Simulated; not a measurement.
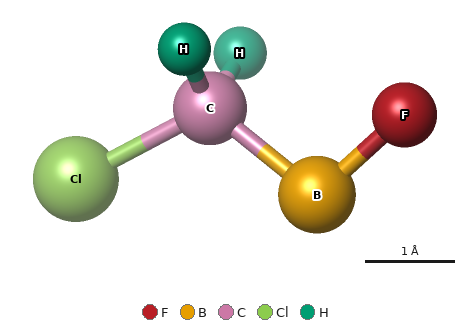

*The input geometry (ball-and-stick view, seen at a tilt).*

# Single-point calculation, with input and output: CH₂BClF (charge −1)

CH₂BClF, charge −1, computed with RHF-CCSD(T), frozen core/def2-TZVPPD.

The geometry comes from this level: PBE0-D4/def2-TZVPD.

## The input
```yaml
crystal:
  periodic: [false, false, false]
  atoms:
    - {symbol: F, position_ang: [-0.808781, 1.440762, -0.965945]}
    - {symbol: B, position_ang: [-0.189649, 0.206367, -0.914951]}
    - {symbol: C, position_ang: [-0.011418, -0.031833, 0.684615]}
    - {symbol: Cl, position_ang: [0.775472, -1.569035, 1.192603]}
    - {symbol: H, position_ang: [0.593717, 0.778011, 1.113516]}
    - {symbol: H, position_ang: [-0.995109, -0.015782, 1.172558]}
basis:
  gaussian: {orbitals: "def2-TZVPPD.json"}
total_charge: -1
correlation: {method: ccsd_t}
```

Launched with:
```bash
dft run in.yaml --threads 2 --pin off --events-out ev --progress --plain --max-ram 4352MiB
```

## The program's output
```
Functional definition: HF
  name "HF"
  cite "Fock, Z. Phys. 61, 126 (1930) doi:10.1007/BF01340294"
  parent pbe
  exchange = exact_x
  correlation = 0
1193 factors; integrals over basis functions are off by at most 1.2e-3 eV
mean field evaluation 1: about -16943.2358 eV, gradient 2.0e1 eV
mean field evaluation 2: about -16943.3527 eV, gradient 2.0e1 eV
mean field evaluation 4: about -16944.8508 eV, gradient 2.8e0 eV
mean field evaluation 8: about -16944.8984 eV, gradient 3.0e-1 eV
mean field evaluation 16: about -16944.5530 eV, gradient 7.5e0 eV
mean field evaluation 32: about -16936.9859 eV, gradient 2.1e1 eV
mean field -16944.89934016 eV, -622.7135650854 hartree, gradient 8.5e-6 eV, S^2 0.000000; 1 other end points of the search recorded, 0 dependent functions left out; unrestricted orbitals would lower it
8 core orbitals not correlated: weight in the atoms' cores, before any rotation towards them, 1.000 or more for the frozen orbitals, at most 0.000 for the correlated occupied ones
reference -16944.89934016 eV, -622.7135650854 hartree; 12, 12 occupied and 179, 179 virtual orbitals, 1193 factors
second order -19.60719811 eV of doubles, -0.00000000 eV of singles
cycle   1  -19.95038583 eV  change   -3.4e-1 eV  update   1.1e-1
cycle   2  -20.41729828 eV  change   -4.7e-1 eV  update   3.6e-2
cycle   3  -20.55269363 eV  change   -1.4e-1 eV  update   2.2e-2
cycle   4  -20.53903519 eV  change    1.4e-2 eV  update   7.1e-3
cycle   5  -20.53349994 eV  change    5.5e-3 eV  update   4.1e-3
cycle   6  -20.53561474 eV  change   -2.1e-3 eV  update   1.5e-3
cycle   7  -20.53566945 eV  change   -5.5e-5 eV  update   8.2e-4
cycle   8  -20.53533040 eV  change    3.4e-4 eV  update   3.5e-4
cycle   9  -20.53539560 eV  change   -6.5e-5 eV  update   1.8e-4
cycle  10  -20.53548615 eV  change   -9.1e-5 eV  update   8.6e-5
cycle  11  -20.53539208 eV  change    9.4e-5 eV  update   3.7e-5
cycle  12  -20.53540653 eV  change   -1.4e-5 eV  update   1.9e-5
```

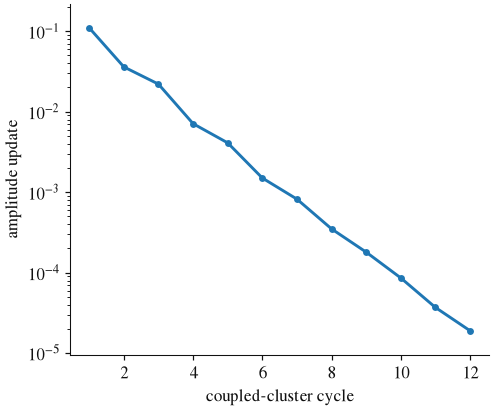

*Convergence of the coupled-cluster equations: amplitude update against the coupled-cluster cycle.*

The residual falls at every step.

```
perturbative correction -0.84925951 eV, -0.0312097115 hartree
Total energy: -16966.28400620 eV, -623.4994370675 hartree
```

## Key numbers

- outcome: converged
- total energy: −16966.2840 eV
- mean-field energy: −16944.8993 eV
- CCSD correlation: −20.5354 eV
- (T) correction: −0.8493 eV
- T1 diagnostic: 0.015
- SCF solution under orbital rotations: stable within restricted orbitals
- hardware: 2 threads of Arm Neoverse V1, 23 GiB of memory available, shared host
- wall time: 70 s (CPU time 2.3 min)
- peak memory: 2.5 GiB
